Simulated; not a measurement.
# Run report: ScPt3, single-point calculation

The run: single-point calculation of ScPt3 (Pm-3m, 4 atoms in the cell). Method and program: DFT r2SCAN, scalar-relativistic, plane waves, PAW, no spin polarisation.

The structure derives from an entry of the Crystallography Open Database. It belongs to a series of runs on one base structure; here: the database's cell and atoms. Figures and captions count atoms from 1; the log counts them from 0 in places.

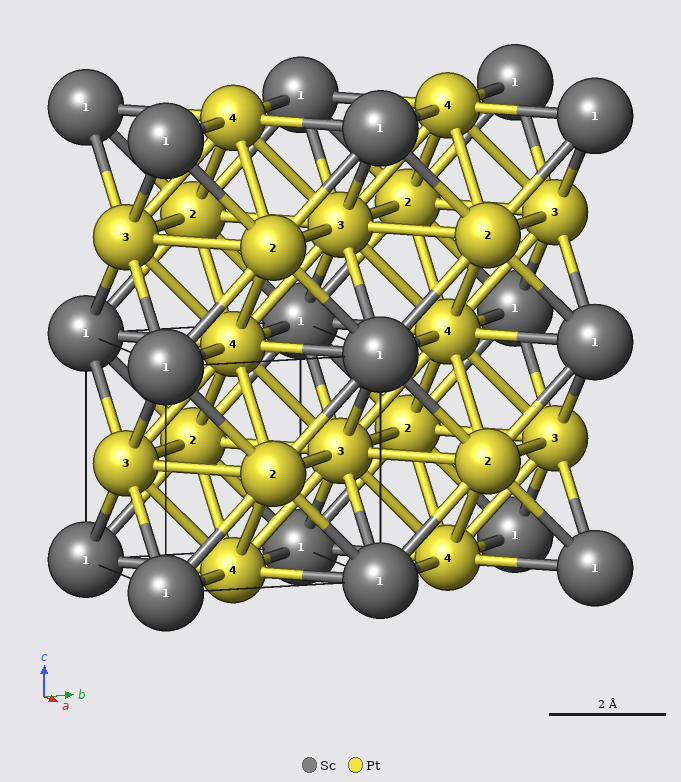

**Figure 1.** The structure as given in the input (ball-and-stick view of the cell of the calculation, repeated 1 × 2 × 2, seen slightly off an axis; atoms are numbered from 1 in the order of the input). An atom can appear more than once, as a periodic image.

The input:
```yaml
crystal:
  lattice:
    - [3.958, 0.0, 0.0]
    - [0.0, 3.958, 0.0]
    - [0.0, 0.0, 3.958]
  atoms:
    - { symbol: Sc, position: [0.0, 0.0, 0.0] }
    - { symbol: Pt, position: [0.0, 0.5, 0.5] }
    - { symbol: Pt, position: [0.5, 0.0, 0.5] }
    - { symbol: Pt, position: [0.5, 0.5, 0.0] }
basis:
  ecutwfc: 500
kpoints:
  mp_grid: { grid: [10, 10, 10] }
hamiltonian:
  xc: r2scan
scf:
  occupations: { method: gaussian, width: 0.1 }
output:
  forces: true
  stress: true
  eigenvalues: true
  populations: true
  write_density: true
  write_potential: true
  elf: true
  volumetric_format: npy
```

Command:
```bash
dft run input.yaml --threads 1 --pin off --max-ram 2560MiB --backend cpu --events-out ev --progress --plain --runs-dir out
```

Log:
```
Engine: dft, aarch64-unknown-linux-gnu
Pseudopotentials: kind: paw
Pseudopotential: Sc, paw, valence charge 11, recommended cutoff 500 eV (meta_gga), Sc.paw
Pseudopotential: Pt, paw, valence charge 18, recommended cutoff 500 eV (meta_gga), Pt.paw
Functional definition: r2SCAN
  parameter k0 = 0.174
  parameter k1 = 0.065
  parameter a1 = 4.9479
  exchange = r2scan_x(k0 = k0, k1 = k1, a1 = a1)
  correlation = r2scan_c
Crystal: 4 atoms, lattice volume = 62.005 Å³
Basis set: ecut = 500 eV, 1575 PW (Γ), exchange–correlation on 120×120×120 points (64 copies of the dense FFT grid, shifted against one another)
Bands: 39, of which v1, the nominal top of the filled ones, is band 33 counted from 1 (32 counted from 0)
Symmetry: 48 space group operations
Space group: Pm-3m (ITA 221), of the structure as read, at distance tolerance 4.0e-5 Å
k-points: 56 of 1000
Non-local potential: Sc, projectors of the file, l = 0: 3, l = 1: 2, l = 2: 3, l = 3: 1
Non-local potential: Pt, projectors of the file, l = 0: 3, l = 1: 2, l = 2: 2, l = 3: 1
PAW form: soft (Blöchl's): semilocal exchange-correlation on the pseudo side does not see the compensation charge
PAW frozen core: Sc, regenerated for the run's functional (the file was generated under x = pbe(κ = 0.804, μ = 0.2195149727645171), c = pbe(β = 0.06672455060314922))
PAW frozen core: Pt, regenerated for the run's functional (the file was generated under x = pbe(κ = 0.804, μ = 0.2195149727645171), c = pbe(β = 0.06672455060314922))
PAW one-centre angular grid: Sc, 590 points (default); XC on 160 Gauss nodes
PAW one-centre angular grid: Pt, 590 points (default); XC on 160 Gauss nodes
Initial density: superposition of atomic densities (neutral atoms: chi_scale 0, normalization atom), corrected by the library's trained network
Initial wavefunctions: pseudopotential atomic-orbital guess
Functional: x = r2scan, c = r2scan; τ floored in thin density (d = 2e-4 eV/Å³)
SCF iter   1: F=—  HF=-39755.445091 eV  |F-HF|=—  |Δ(HF+E_count)|=         —  Δρ=1.99e-2  dr2=3.75e-1  dr2_τ=6.71e-2  ethr=1.77e-3  ⟨swp⟩=5.3  Hψ=7331  notcnv=0
preconditioner: auto → Kerker (q_TF=auto, 2.750 Å⁻¹)  [metal: Δε(μ)=0.032 eV  Ē_g=10.719 eV  σ=0.100 eV  W_gap=0.18  n_scr=26 (ndim 8)  ℏωp=29.4 eV  f_vac=0.000  D(μ)=2.81/eV (n_scr^D=26)]
SCF iter   2: F=—  HF=-39755.451076 eV  |F-HF|=—  |Δ(HF+E_count)|=   5.98e-3  Δρ=5.14e-3  dr2=1.99e-2  dr2_τ=9.11e-3  ethr=5.76e-4  ⟨swp⟩=2.1  Hψ=3074  notcnv=0  defer=72
SCF iter   3: F=—  HF=-39755.453587 eV  |F-HF|=—  |Δ(HF+E_count)|=   2.51e-3  Δρ=2.46e-3  dr2=2.57e-3  dr2_τ=1.87e-4  ethr=3.06e-5  ⟨swp⟩=1.8  Hψ=2412  notcnv=0  defer=72
SCF iter   4: F=—  HF=-39755.454731 eV  |F-HF|=—  |Δ(HF+E_count)|=   1.14e-3  Δρ=5.17e-4  dr2=1.16e-4  dr2_τ=1.44e-5  ethr=3.95e-6  ⟨swp⟩=2.3  Hψ=3329  notcnv=0  defer=72
SCF iter   5: F=—  HF=-39755.454806 eV  |F-HF|=—  |Δ(HF+E_count)|=   7.44e-5  Δρ=2.00e-4  dr2=3.52e-5  dr2_τ=3.28e-6  ethr=1.78e-7  ⟨swp⟩=2.5  Hψ=3669  notcnv=0  defer=72
SCF iter   6: F=—  HF=-39755.454823 eV  |F-HF|=—  |Δ(HF+E_count)|=   1.75e-5  Δρ=3.68e-5  dr2=4.94e-7  dr2_τ=8.33e-8  ethr=5.41e-8  ⟨swp⟩=2.0  Hψ=2962  notcnv=0  defer=72
SCF iter   7: F=—  HF=-39755.454823 eV  |F-HF|=—  |Δ(HF+E_count)|=   2.85e-7  Δρ=1.20e-5  dr2=1.22e-7  dr2_τ=5.48e-9  ethr=1.54e-10  ⟨swp⟩=12.7  Hψ=14158  notcnv=0
SCF iter   8: F=-39755.454823 eV  HF=-39755.454823 eV  |F-HF|=2.86e-9  |Δ(HF+E_count)|=   6.34e-8  Δρ=3.08e-6  dr2=6.09e-9  dr2_τ=3.12e-10  ethr=1.54e-10  ⟨swp⟩=7.4  Hψ=12186  notcnv=0
SCF 1 converged in 8 iterations: F = -39755.454823 eV  dr2 = 6.09e-9
  greatest PAW one-centre occupation: 1.000 electrons in one spin orbital (limit 2), on the Pt atom at site 3 (counted from 0), in its partial waves of l = 0
SCF converged after 8 iterations
Free energy (F): -39755.454823 eV
Harris-Foulkes:  -39755.454823 eV  (|F-HF|=2.86e-9)
Internal energy: -39755.442969 eV  (E = F + TS)
E sigma→0 (E₀):  -39755.448896 eV
Entropy (-TS):   -0.011855 eV (-2.964 meV/atom)
Fermi energy:    20.635601 eV
--- Per-component energies (eV) ---
  E_band       = -627.547809
  E_kinetic    = 2181.857542
  E_local      = -5410.546214  (includes V_loc(G=0)·N_el)
  E_nonlocal   = 682.714331
  E_hartree    = 2010.490231
  E_xc         = -856.044219
  E_vxc        = -1163.038161  (∫ρ·V_xc dr)
  E_paw        = -29402.998129  (= ΣΔE_a)
  E_vpaw       = -1014.547113  (= ΣTr[D̂ρ^β])
  E_aug_tail   = 0.000466  (compensation charges beyond the density's cutoff)
  E_vtau       = 75.031948  (kinetic-family band-sum trace: ∫τ·v_τ [+ j·A + Jᵃ·Aᵃ] dr)
  E_ewald      = -8959.983999
  E_core_change = -0.932975  (= ΣΔE_core)
  E_smearing   = -0.011855  (= −TS)
  E_closure    = 0.000000  (closes the sum)
  Σ components = -39755.454823   (vs F -39755.454823, Δ=0.00e0)
--- Forces (eV/Å), atoms counted from 1 ---
  atom   1  Sc     0.00000000    -0.00000000    -0.00000000
  atom   2  Pt     0.00000000     0.00000000     0.00000000
  atom   3  Pt     0.00000000    -0.00000000     0.00000000
  atom   4  Pt     0.00000000    -0.00000000    -0.00000000
  max |Σ_I F_I| component: 1.06e-28 eV/Å
--- Stress (GPa, compression-positive) ---
        3.308058       0.000000       0.000000
        0.000000       3.308058       0.000000
        0.000000       0.000000       3.308058
  P = ⅓ Tr σ = 3.3081 GPa (33.081 kbar)
--- Band table (eV; the first three rows and the last of 56) ---
  k-point 0: bands = ["-79.7817", "-79.7481", "-79.7481", "-33.5517", "-33.5517", "-33.5517", "-33.3494", "-33.3494", "-33.3494", "-33.2380", "-33.2380", "-33.2380", "-30.5273", "-8.1911", "-8.1911", "-8.1911", "11.2031", "14.0571", "14.3188", "14.3188", "14.6027", "14.6027", "14.6027", "17.7345", "17.7345", "17.7345", "19.4788", "19.4788", "20.6122", "21.1791", "21.1791", "21.1791", "23.2067", "23.2067", "23.2067", "24.2068", "24.2068", "25.2930", "25.2930"]
  k-point 1: bands = ["-79.7809", "-79.7489", "-79.7481", "-33.5473", "-33.5473", "-33.5448", "-33.3507", "-33.3507", "-33.3498", "-33.2465", "-33.2412", "-33.2412", "-30.5261", "-8.1970", "-8.1921", "-8.1921", "11.3387", "14.1401", "14.3691", "14.4310", "14.6492", "14.6849", "14.6849", "17.6587", "17.7668", "17.7668", "19.3690", "19.4881", "20.4950", "20.6723", "20.6723", "21.1795", "22.3852", "23.4060", "23.4060", "24.1491", "24.3654", "25.2821", "25.5092"]
  k-point 2: bands = ["-79.7789", "-79.7509", "-79.7481", "-33.5352", "-33.5352", "-33.5246", "-33.3545", "-33.3545", "-33.3507", "-33.2709", "-33.2497", "-33.2497", "-30.5228", "-8.2122", "-8.1946", "-8.1946", "11.7332", "14.3709", "14.5035", "14.7553", "14.7824", "14.9291", "14.9291", "17.4498", "17.8405", "17.8405", "19.0573", "19.4986", "19.7410", "19.7410", "20.1607", "20.9031", "21.1804", "23.3550", "23.3550", "23.9926", "24.3114", "25.2550", "26.3133"]
  k-point 55: bands = ["-79.7592", "-79.7592", "-79.7592", "-33.6582", "-33.5117", "-33.5117", "-33.5117", "-33.2631", "-33.2631", "-33.2403", "-33.2403", "-33.2403", "-30.5225", "-8.2158", "-8.2158", "-8.2158", "13.8564", "13.8564", "13.8564", "14.5248", "16.7407", "16.7407", "16.7407", "17.6680", "17.6680", "17.6680", "18.3423", "18.3423", "20.4452", "20.6954", "20.6954", "20.6954", "21.0789", "21.0789", "21.0789", "23.4632", "23.4632", "23.4632", "24.8158"]
--- Löwdin populations: 4 sites ---
  site symbol       q [e]
     0     Sc     10.7594
     1     Pt     17.9099
     2     Pt     17.9099
     3     Pt     17.9099
  spilling = 0.007858 (of n_electrons = 65.000000)
```

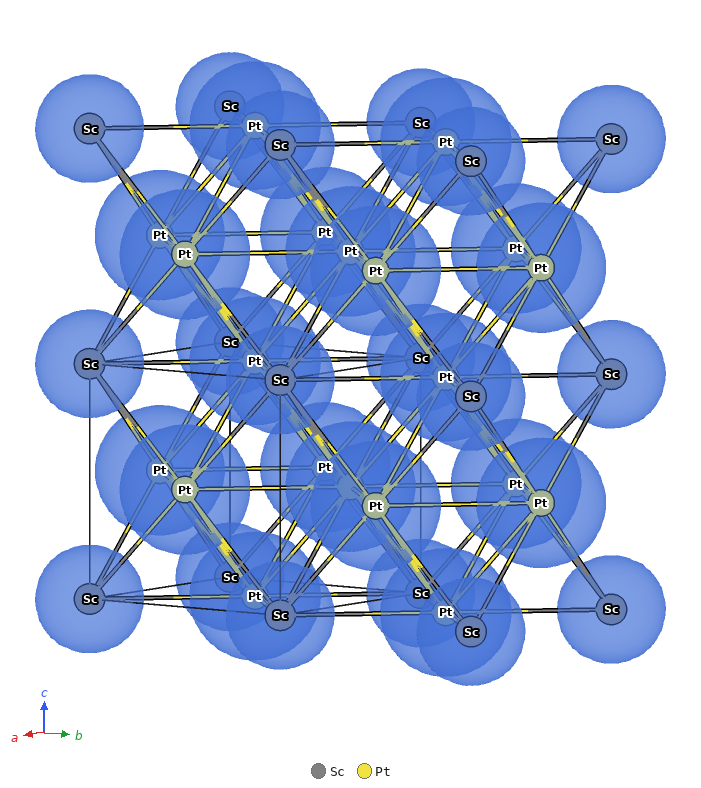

**Figure 2.** Isosurface of the valence pseudo-density at 0.6 e/Å³ (blue), seen at an oblique angle. Sticks mark near contacts. The outline is the cell set on symmetry axes. At this value the density breaks into separate islands; it holds about 80 % of the electrons treated as valence (semicore included). It is pinched off along the Sc–Pt (2.80 Å) and Pt–Pt (2.80 Å) contacts. On the grid the lowest density along these lines, outside the cores, is 0.23 e/Å³ (Sc–Pt, 2.80 Å) and 0.38 e/Å³ (Pt–Pt, 2.80 Å). Core electrons are frozen (PAW), so the fields are smoothed inside the atomic spheres.

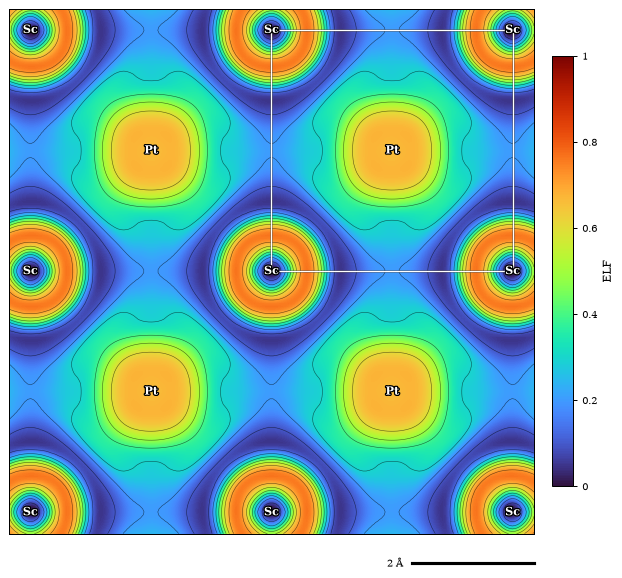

**Figure 3.** Electron localisation function on the (100) plane of the conventional cell. Atoms in the plane: Sc and Pt. Sc–Pt (2.80 Å): the ELF is about 0.25 at the midpoint, which marks ionic bonding with no shared pair. The strong features right at Sc and Pt lie inside the PAW spheres (semicore, d or f shells) and say nothing about bonding.

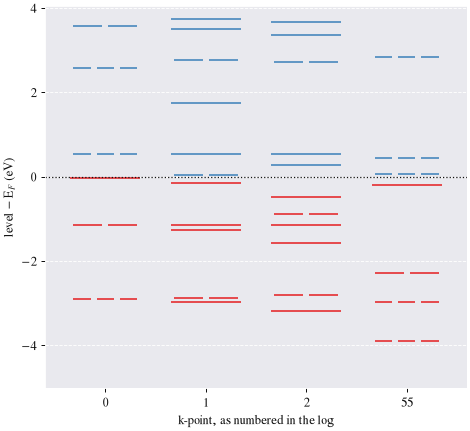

**Figure 4.** Kohn–Sham levels near the Fermi level (dotted) at the few k-points that the log prints; levels within 0.02 eV of each other stand side by side. The system is metallic on the full mesh.

Results in brief:

```tsv
quantity	value
outcome	converged
space group (tolerance 0.01 Å)	Pm-3m (221)
electrons treated	65
free energy	−39755.4548 eV
Fermi energy	20.636 eV
gap on the k-point mesh	none (metallic)
pressure	3.31 GPa
largest force (length of the vector)	under 0.001 eV/Å
hardware	1 thread of Arm Neoverse V1, 24 GiB of memory available, shared host
wall time	27 s
peak memory	0.51 GiB
```

Spin–orbit coupling is left out, which matters for Pt.
